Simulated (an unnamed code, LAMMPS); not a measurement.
# Mg2+ triflate in dimethyl carbonate and dimethoxyethane at 300 K (230 atoms): cheaper and dearer calculations compared

Aim: see how far forces, energy, pressure and gap of Mg2+ triflate in dimethyl carbonate and dimethoxyethane at 300 K (230 atoms) move when the settings change, and what each change costs. A setting counts as converged where the r.m.s. difference of forces stays under 1 % of the r.m.s. force.

Calculated with the unnamed code; Kohn-Sham DFT, PBE+D3(BJ), PAW (set soft_2), plane waves.

### Step 1. Set-up

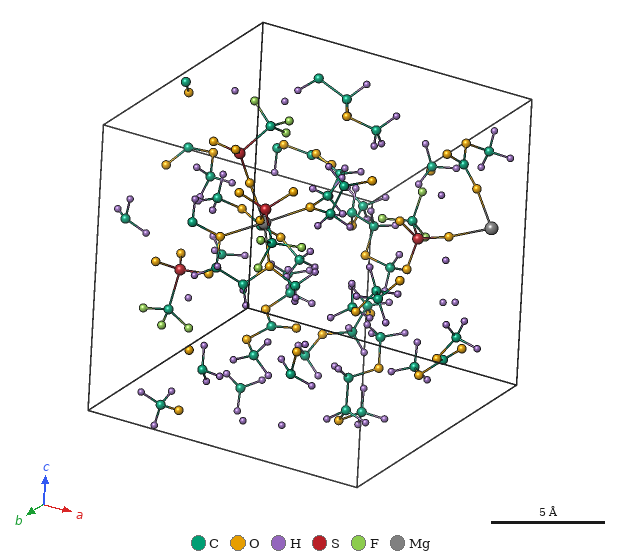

Start, viewed from a free direction; carbon teal, oxygen orange, hydrogen purple, sulfur red, fluorine green, magnesium grey. Bonds to atoms that aren't drawn are left out. Some periodic images of atoms are drawn too.

The cell holds 230 atoms: 53 C, 47 O, 112 H, 4 S, 12 F and 2 Mg. Its edges and angles: a = 13.942 Å, b = 13.942 Å, c = 13.942 Å, α = 90.0°, β = 90.0°, γ = 90.0°. 7 dimethyl carbonate, 7 dimethoxyethane, 2 Mg2+, 4 triflate placed at random, at 1.17 g/cm³; overlaps pushed apart, then 10 ps at 550 K with divalent ions of Li, Roberts, Chakravorty and Merz (J. Chem. Theory Comput. 9, 2733 (2013)); MMFF94 bonds, angles, torsions, charges and radii (Halgren, J. Comput. Chem. 17, 490 (1996)) in harmonic and 12-6 forms; charges of ions scaled by 0.8. Snapshot after 30 ps at 300 K and fixed volume.

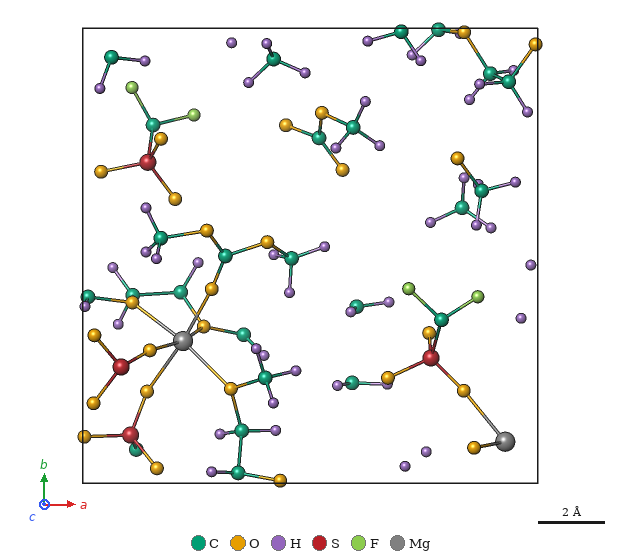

A slice 6 Å thick through the middle of the cell. Bonds to atoms that aren't drawn are left out.

Limits known from the start: The network of contacts between molecules at the start is that of the classical potential that made the cell, and needn't be the one that DFT or experiment would give. The density was typed from a rule of thumb and may lie off the real one at this temperature. Only the Γ point is sampled, in a cell whose shortest periodic width is 14 Å.

### Step 2. The classical run that made the cell

A classical potential supplies the starting structure, since it reaches far longer times than DFT.

This step: classical MD, divalent ions of Li, Roberts, Chakravorty and Merz (J. Chem. Theory Comput. 9, 2733 (2013)); MMFF94 bonds, angles, torsions, charges and radii (Halgren, J. Comput. Chem. 17, 490 (1996)) in harmonic and 12-6 forms; charges of ions scaled by 0.8 (LAMMPS 22 Jul 2025 - Update 4).

Input file in.lmp:

```
# Mg2+ triflate in dimethyl carbonate and dimethoxyethane
units real
atom_style full
boundary p p p
bond_style harmonic
angle_style harmonic
dihedral_style opls
improper_style harmonic
special_bonds lj 0 0 0.5 coul 0 0 0.75
read_data data.lmp
neigh_modify delay 0 every 1 check yes one 4000
comm_modify cutoff 12.0
timestep 0.5
thermo_style custom step time temp pe press density
thermo_modify norm yes
# push overlapping molecules apart
pair_style soft 2.6
pair_coeff * * 0.0
variable a equal ramp(1,60)
fix ad all adapt 1 pair soft a * * v_a
velocity all create 550 504306 mom yes dist gaussian
fix lim all nve/limit 0.03
fix lan all langevin 550 550 50 504307 zero yes
thermo 1000
run 3000 post no
unfix ad
pair_style lj/cut/coul/long 9.0
pair_modify mix arithmetic tail yes
pair_coeff 1 1 0.0678 3.3680   # C
pair_coeff 2 2 0.0763 3.0430   # O
pair_coeff 3 3 0.0216 2.5400   # H
pair_coeff 4 4 0.0678 3.4070   # C
pair_coeff 5 5 0.0763 2.9870   # O
pair_coeff 6 6 0.0763 3.0960   # O
# [... 21 lines left out ...]
compute msd all msd com yes
thermo 7500
fix md all nvt temp 300 300 100
run 30000 post no
print "== T300: mean square displacement over the hold $(c_msd[4]:%.2f) A^2"
unfix md
uncompute msd
write_dump all custom T300.dump id type xs ys zs modify sort id
```

The run is started by

```bash
$ lmp -in in.lmp -log none -nocite
```

Numbers of over 12 decimals in the logs are rounded to 6 here.

The program printed:

```text
LAMMPS (22 Jul 2025 - Update 4)
Reading data file ...
  orthogonal box = (0 0 0) to (13.94215 13.94215 13.94215)
  230 atoms
  orthogonal box = (0 0 0) to (13.94215 13.94215 13.94215)
  210 bonds
  349 angles
  253 dihedrals
  7 impropers
   Step          Time           Temp          PotEng         Press         Density
         0   0              550            0.72256373    -5171.2471      1.1679993
      1000   500            505.35444      2.1158238      14578.775      1.1679993
      2000   1000           475.15376      1.9945758      22476.128      1.1679993
      3000   1500           472.95951      2.095928       28637.543      1.1679993
Loop on 1 MPI rank(s) for 3000 steps with 230 atoms
PPPM initialization ...
WARNING: System is not charge neutral, net charge = -0.00032
  G vector (1/distance) = 0.29300283
  grid = 8 8 8
  estimated relative force accuracy = 4.2002358e-05
[... 15 lines left out ...]
      2000   1000           505.66846     -0.57795276     5640.7859      1.1679993
Loop on 1 MPI rank(s) for 2000 steps with 230 atoms
   Step          Time           Temp          PotEng         Press         Density
      2000   1000           505.66846     -0.57795276     5640.7859      1.1679993
[... 5 lines left out ...]
Loop on 1 MPI rank(s) for 10000 steps with 230 atoms
   Step          Time           Temp          PotEng         Press         Density
[... 4 lines left out ...]
Loop on 1 MPI rank(s) for 5000 steps with 230 atoms
   Step          Time           Temp          PotEng         Press         Density
[... 2 lines left out ...]
     30000   29000          296.01895     -1.245925      -7327.076       1.1679993
     37500   36500          299.1411      -1.2832409     -56.153092      1.1679993
     45000   44000          306.83913     -1.3296976     -3430.3771      1.1679993
     47000   46000          333.05384     -1.2002172      6393.8895      1.1679993
Loop on 1 MPI rank(s) for 30000 steps with 230 atoms
== T300: mean square displacement over the hold 18.81 A^2
```

The input also reads data.lmp (atoms, bonds and types; not printed here).

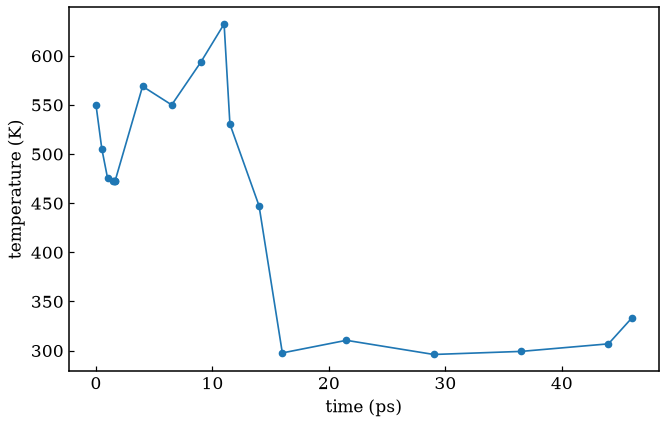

Temperature against time.

### Step 3. Plane-wave single point

This run is the reference for what follows, at a cutoff of 420 eV.

Input file input.yaml:

```yaml
crystal:
  lattice:
    - [13.94215, 0.0, 0.0]
    - [0.0, 13.94215, 0.0]
    - [0.0, 0.0, 13.94215]
  atoms:
    - { symbol: C, position: [0.51336, 0.13712, 0.8098] }
    - { symbol: O, position: [0.42598, 0.17812, 0.84984] }
    - { symbol: C, position: [0.44918, 0.2254, 0.93301] }
    - { symbol: C, position: [0.36048, 0.2576, 0.99371] }
    - { symbol: O, position: [0.37287, 0.32667, 0.06467] }
    - { symbol: C, position: [0.40704, 0.4188, 0.02883] }
    - { symbol: H, position: [0.56568, 0.19125, 0.79712] }
    - { symbol: H, position: [0.54875, 0.07354, 0.84652] }
    - { symbol: H, position: [0.49285, 0.10947, 0.73951] }
    - { symbol: H, position: [0.4954, 0.18304, 0.98228] }
    - { symbol: H, position: [0.49105, 0.28566, 0.90917] }
    - { symbol: H, position: [0.3035, 0.28759, 0.9469] }
    - { symbol: H, position: [0.32827, 0.19614, 0.03124] }
    - { symbol: H, position: [0.3504, 0.45138, 0.98007] }
    - { symbol: H, position: [0.39504, 0.46386, 0.09425] }
    - { symbol: H, position: [0.48291, 0.41272, 0.00591] }
    - { symbol: C, position: [0.60235, 0.38834, 0.30429] }
    - { symbol: O, position: [0.57051, 0.30858, 0.25218] }
    - { symbol: C, position: [0.59244, 0.22086, 0.2994] }
    - { symbol: C, position: [0.55548, 0.1418, 0.23256] }
    - { symbol: O, position: [0.58356, 0.05585, 0.27337] }
    - { symbol: C, position: [0.54174, 0.97884, 0.21726] }
    - { symbol: H, position: [0.6734, 0.39838, 0.28997] }
    - { symbol: H, position: [0.5578, 0.44687, 0.2775] }
    - { symbol: H, position: [0.58962, 0.37704, 0.38026] }
    - { symbol: H, position: [0.66988, 0.21794, 0.30798] }
    - { symbol: H, position: [0.56037, 0.21508, 0.37171] }
    - { symbol: H, position: [0.48235, 0.15196, 0.22623] }
    - { symbol: H, position: [0.59091, 0.14613, 0.16071] }
    - { symbol: H, position: [0.54167, 0.9906, 0.14126] }
    - { symbol: H, position: [0.58379, 0.91569, 0.23352] }
    - { symbol: H, position: [0.47745, 0.95996, 0.24337] }
    [... 192 atom lines left out ...]
    - { symbol: C, position: [0.118, 0.07448, 0.28606] }
    - { symbol: F, position: [0.11629, 0.15234, 0.22611] }
    - { symbol: F, position: [0.04527, 0.01927, 0.25618] }
    - { symbol: F, position: [0.20155, 0.02798, 0.2766] }
    - { symbol: Mg, position: [0.22076, 0.31278, 0.47057] }
    - { symbol: Mg, position: [0.929, 0.09154, 0.56272] }
kpoints:
  mp_grid: { grid: [1, 1, 1] }
hamiltonian:
  xc: pbe
  dispersion: d3bj
scf:
  occupations: { method: fixed }
output:
  forces: true
  stress: true
  populations: intrinsic
  dos:
    method: { smearing: { sigma: 0.15 } }
    de: 0.1
    projected: { site_lists: { C: [C], F: [F], H: [H], Mg: [Mg], O: [O] } }
  eigenvalues: true
  write_density: true
  write_potential: true
  volumetric_format: npy
  elf: true
```

The run is started by

```bash
$ dft run input.yaml --threads 8 --pin off --max-ram 15872MiB --backend cpu --events-out ev --progress --plain --runs-dir out
```

The program printed:

```text
Engine: dft, aarch64-unknown-linux-gnu
Pseudopotentials: kind: paw
Pseudopotential: C, paw, valence charge 4, recommended cutoff 420 eV (normal), C.paw
Pseudopotential: O, paw, valence charge 6, recommended cutoff 420 eV (normal), O.paw
Pseudopotential: H, paw, valence charge 1, recommended cutoff 420 eV (normal), H.paw
Pseudopotential: S, paw, valence charge 6, recommended cutoff 420 eV (normal), S.paw
Pseudopotential: F, paw, valence charge 7, recommended cutoff 420 eV (normal), F.paw
Pseudopotential: Mg, paw, valence charge 10, recommended cutoff 420 eV (normal), Mg.paw
[... 5 lines on functional and potentials left out ...]
Crystal: 230 atoms, lattice volume = 2710.125 Å³
Basis set: ecut = 420 eV, 52923 PW (Γ), exchange–correlation on 192×192×192 points (8 copies of the dense FFT grid, shifted against one another)
Bands: 597, of which v1, the nominal top of the filled ones, is band 367 counted from 1 (366 counted from 0)
Symmetry: 1 space group operations
Space group: P1 (ITA 1), of the structure as read, at distance tolerance 1.4e-4 Å
k-points: 1
[... 13 lines on functional and potentials left out ...]
Initial density: superposition of atomic densities (neutral atoms: chi_scale 0, normalization atom), corrected by the library's trained network
Initial wavefunctions: pseudopotential atomic-orbital guess
Functional: x = pbe(κ = 0.804, μ = 0.219515), c = pbe(β = 0.066725)
SCF iter   1: F=—  HF=-58890.414176 eV  |F-HF|=—  |Δ(HF+E_count)|=         —  Δρ=5.18e-3  dr2=1.06e0  ethr=1.77e-3  ⟨swp⟩=4.0  Hψ=2234  notcnv=0  defer=228
preconditioner: auto → Resta (q_TF=auto, 2.195 Å⁻¹)  ε∞=2.4  [insulator: Δε(μ)=4.269 eV  Ē_g=15.848 eV  n_scr=460 (ndim 8)  ℏωp=18.5 eV  f_vac=0.317  ε∞_Penn≈2.4]
SCF iter   2: F=—  HF=-58890.150783 eV  |F-HF|=—  |Δ(HF+E_count)|=   2.63e-1  Δρ=2.68e-3  dr2=2.52e-1  ethr=1.45e-4  ⟨swp⟩=3.0  Hψ=1048  notcnv=0  defer=228
SCF iter   3: F=—  HF=-58890.124850 eV  |F-HF|=—  |Δ(HF+E_count)|=   2.59e-2  Δρ=1.44e-3  dr2=7.85e-2  ethr=3.43e-5  ⟨swp⟩=2.0  Hψ=701  notcnv=0  defer=228
SCF iter   4: F=—  HF=-58890.108192 eV  |F-HF|=—  |Δ(HF+E_count)|=   1.67e-2  Δρ=5.40e-4  dr2=1.10e-2  ethr=1.07e-5  ⟨swp⟩=2.0  Hψ=713  notcnv=0  defer=228
SCF iter   5: F=—  HF=-58890.105961 eV  |F-HF|=—  |Δ(HF+E_count)|=   2.23e-3  Δρ=3.20e-4  dr2=2.72e-3  ethr=1.50e-6  ⟨swp⟩=2.0  Hψ=1031  notcnv=0  defer=228
SCF iter   6: F=—  HF=-58890.105423 eV  |F-HF|=—  |Δ(HF+E_count)|=   5.38e-4  Δρ=1.20e-4  dr2=3.66e-4  ethr=3.70e-7  ⟨swp⟩=2.0  Hψ=718  notcnv=0  defer=228
SCF iter   7: F=—  HF=-58890.105378 eV  |F-HF|=—  |Δ(HF+E_count)|=   4.47e-5  Δρ=3.41e-5  dr2=3.20e-5  ethr=4.98e-8  ⟨swp⟩=2.0  Hψ=721  notcnv=0  defer=227
SCF iter   8: F=—  HF=-58890.108906 eV  |F-HF|=—  |Δ(HF+E_count)|=   3.53e-3  Δρ=2.06e-5  dr2=1.02e-5  ethr=4.36e-9  ⟨swp⟩=2.0  Hψ=733  notcnv=0  defer=223
SCF iter   9: F=—  HF=-58890.108905 eV  |F-HF|=—  |Δ(HF+E_count)|=   1.30e-6  Δρ=5.70e-6  dr2=8.77e-7  ethr=1.38e-9  ⟨swp⟩=2.0  Hψ=733  notcnv=0  defer=224
SCF iter  10: F=—  HF=-58890.108905 eV  |F-HF|=—  |Δ(HF+E_count)|=   3.23e-8  Δρ=2.47e-6  dr2=1.65e-7  ethr=1.19e-10  ⟨swp⟩=2.0  Hψ=713  notcnv=0  defer=225
SCF iter  11: F=-58890.108905 eV  HF=-58890.108905 eV  |F-HF|=2.76e-8  |Δ(HF+E_count)|=   8.40e-9  Δρ=1.28e-6  dr2=4.21e-8  ethr=1.36e-11  ⟨swp⟩=22.0  Hψ=6093  notcnv=0
SCF 1 converged in 11 iterations: F = -58890.108905 eV  dr2 = 4.21e-8
  greatest PAW one-centre occupation: 1.000 electrons in one spin orbital (limit 2), on the Mg atom at site 228 (counted from 0), in its partial waves of l = 0
WARN: The input density's exchange-correlation potential varies sharply where the density is thin. Do not read a vacuum level from v_tot or v_xc, or from such a field of the output density. On a cell that repeats whose density bears no net charge and no dipole along the vacuum's axis use v_es (v_loc + v_h of the components); [...]
SCF converged after 11 iterations
Free energy (F): -58890.108905 eV
Harris-Foulkes:  -58890.108905 eV  (|F-HF|=2.76e-8)
Internal energy: -58890.108905 eV  (E = F + TS)
E sigma→0 (E₀):  -58890.108905 eV
Fermi energy:    -0.417589 eV
--- Per-component energies (eV) ---
  E_band       = -7322.892135
  E_kinetic    = 17747.287641
  E_local      = -83578.013084  (includes V_loc(G=0)·N_el)
  E_nonlocal   = 5064.826966
  E_hartree    = 33470.776852
  E_xc         = -8401.872510
  E_vxc        = -10496.094073  (∫ρ·V_xc dr)
  E_paw        = -18163.811271  (= ΣΔE_a)
  E_vpaw       = -3002.430607  (= ΣTr[D̂ρ^β])
  E_aug_tail   = -0.015428  (compensation charges beyond the density's cutoff)
  E_ewald      = -5018.456211
  E_disp       = -10.831861  (pairwise vdW)
  E_smearing   = -0.000000  (= −TS)
  E_closure    = 0.000000  (closes the sum)
  Σ components = -58890.108905   (vs F -58890.108905, Δ=0.00e0)
--- Forces (eV/Å), atoms counted from 1 ---
  atom   1  C     -1.18886101    -1.23264514    -0.36167223
  atom   2  O      0.40973511    -2.07956897    -0.90296305
  atom   3  C      0.02627060     0.76420644     2.15312123
  atom   4  C     -1.01689265    -0.27881005    -1.32689356
  atom   5  O      1.23432577     0.81390010     0.27495013
  atom   6  C     -1.72175315    -0.15882408     1.46540617
  atom   7  H      0.91882222     0.95065871     0.04321112
  atom   8  H     -0.73841715     0.95194221     0.29065095
  atom   9  H     -0.10082767    -0.04485481    -0.20986281
  atom  10  H      0.01227722    -0.09932865    -0.19494406
  atom  11  H      0.59117210     1.15352473     0.33442958
  atom  12  H      0.13516582    -0.43135571    -0.46762420
  atom  13  H      0.12336027    -0.18833018    -0.13262918
  atom  14  H      1.21097808    -0.64207175    -0.24595588
[...]
atom 229  Mg    -0.01930020    -0.90792753    -0.34698987
  atom 230  Mg     0.16963268     0.32318862    -0.94510650
  max |Σ_I F_I| component: 1.94e-4 eV/Å
--- Stress (GPa, compression-positive) ---
        1.590746       0.620093       0.528918
        0.620093       2.119370       0.030296
        0.528918       0.030296       1.490178
  P = ⅓ Tr σ = 1.7334 GPa (17.334 kbar)
--- Band table (eV) ---
  k-point 0: bands = ["-74.3945", "-74.0592", "-41.1747", "-41.1574", [... 581 levels ...], "10.5630", "10.5807", "10.6262", "10.6491", "10.6634", "10.6870", "10.6945", "10.7434", "10.7615", "10.7682", "10.7930", "10.8359"]
--- intrinsic populations: 230 sites ---
  site symbol       q [e]
     0      C      4.3144
     1      O      6.3799
     2      C      4.1295
[...]
229     Mg      8.3827
  spilling = 0.000000 (of n_electrons = 734.000000)
```

Wall time 38 s (8 threads of Arm Neoverse V2, shared host); peak memory 4.3 GiB; 4.9 min of CPU time.

In the SCF lines HF is the Harris–Foulkes energy and dr2 the Hartree energy of the density residual, in eV; the loop may stop once dr2 is under the threshold and the program's other checks hold. Hψ counts applications of the Hamiltonian.

The program notes that the exchange-correlation potential is rough where the density is thin.

The run gave:

```yaml
free_energy: -58890.1089 eV
free_energy_per_atom: -256.0440 eV/atom
scf_cycles: 11
pressure: 1.733 GPa
r_m_s_force_component: 0.959 eV/Å
longest_force: 5.553 eV/Å
fermi_energy: -0.4176 eV
spacing_of_highest_filled_and_lowest_empty_level: 3.752 eV
```

The r.m.s. force component of 0.96 eV/Å and the pressure of 1.7 GPa set the scale for the differences below.

### Step 4. Cutoff 250 eV

The basis is cut, and this run measures the price in accuracy. It goes from 420 to 250 eV.

input.yaml, the sections that differ from step 3:

```yaml
output:
  forces: true
  stress: true
  populations: true
  dos:
    method: { smearing: { sigma: 0.08 } }
    de: 0.1
    projected: { site_lists: { C: [C], F: [F], H: [H], Mg: [Mg], O: [O] } }
  eigenvalues: true
basis:
  ecutwfc: "250 eV"
# crystal, kpoints, hamiltonian, scf: as in step 3
```

The program printed:

```text
Warning: basis.ecutwfc = 250 eV is below the records' recommended 420 eV, and the density's cutoff is lower with it unless basis.ecutrho_ratio is high enough to keep the records' density cutoff: compare with a run at a higher cutoff
[...]
Crystal: 230 atoms, lattice volume = 2710.125 Å³
Basis set: ecut = 250 eV, 24303 PW (Γ), exchange–correlation on 144×144×144 points (8 copies of the dense FFT grid, shifted against one another)
Bands: 597, of which v1, the nominal top of the filled ones, is band 367 counted from 1 (366 counted from 0)
Symmetry: 1 space group operations
[...]
k-points: 1
[...]
SCF iter   1: F=—  HF=-58728.772513 eV  |F-HF|=—  |Δ(HF+E_count)|=         —  Δρ=4.07e-2  dr2=1.30e1  ethr=1.77e-3  ⟨swp⟩=4.0  Hψ=2218  notcnv=0  defer=227
[...]
SCF iter  12: F=-58725.240097 eV  HF=-58725.240097 eV  |F-HF|=5.82e-9  |Δ(HF+E_count)|=   1.86e-8  Δρ=8.26e-7  dr2=1.89e-8  ethr=1.36e-11  ⟨swp⟩=17.0  Hψ=3851  notcnv=0
SCF 1 converged in 12 iterations: F = -58725.240097 eV  dr2 = 1.89e-8
[...]
SCF converged after 12 iterations
Free energy (F): -58725.240097 eV
[...]
Internal energy: -58725.240097 eV  (E = F + TS)
E sigma→0 (E₀):  -58725.240097 eV
Fermi energy:    -0.368862 eV
[...]
--- Forces (eV/Å), atoms counted from 1 ---
  atom   1  C     -0.54877159    -1.41107668    -0.65735377
  atom   2  O     -0.57417782    -2.18003228    -1.45761046
  atom   3  C      0.44252795     1.10839145     2.66967861
  atom   4  C     -1.25540088    -0.78936184    -1.79342056
  atom   5  O      1.02139933     0.72089727     1.34187329
  atom   6  C     -1.37871369     0.46422138     1.15210325
  atom   7  H      0.96852217     1.02889607     0.02833583
  atom   8  H     -0.62258422     0.75519900     0.40970670
  atom   9  H     -0.16514420    -0.09273004    -0.33671633
  atom  10  H      0.12819182    -0.21501938    -0.07593171
  atom  11  H      0.64649289     1.22785062     0.26609539
  atom  12  H     -0.00701865    -0.32910799    -0.56539462
  atom  13  H      0.04881190    -0.29846474    -0.01951552
  atom  14  H      1.03235800    -0.54922703    -0.38587786
[...]
atom 229  Mg     0.00622111    -0.83317955    -0.27104417
  atom 230  Mg     0.14181416     0.35271990    -0.83395998
  max |Σ_I F_I| component: 6.04e-4 eV/Å
--- Stress (GPa, compression-positive) ---
        3.524322       0.522993       0.713564
        0.522993       4.216809       0.248109
        0.713563       0.248109       3.544175
  P = ⅓ Tr σ = 3.7618 GPa (37.618 kbar)
--- Band table (eV) ---
[...]
--- Löwdin populations: 230 sites ---
  site symbol       q [e]
     0      C      4.2320
     1      O      6.3458
     2      C      4.0533
[...]
229     Mg      8.3695
  spilling = 0.013859 (of n_electrons = 734.000000)
```

The job ended after 21 s (8 threads; peak memory 2.3 GiB).

The program notes that the cutoff lies under the one recommended for these potentials.

Forces differ from the reference by 345 meV/Å r.m.s., 36 % of their size, far over a tolerance of 1 %; the energy by +717 meV/atom, the pressure by +2.0 GPa and the gap by +0.010 eV. The setting is coarser than the default on purpose.

[end of part 1 of 5]

[Logs are printed without paths, hosts, clocks, repeated set-up lines and the standing remarks that a program may print on its own settings, such as how far it seeks lower states.]

[Hosts, paths, dates, database ids (printed as entryN), source tags and the programs' standing remarks are cut or masked in the printed files.]

[The MMFF94 radii named for the starting cell were scaled by 0.96; in molecules described by MMFF94, hydrogen bound to N, O or S took a small fixed 12-6 site in their place.]
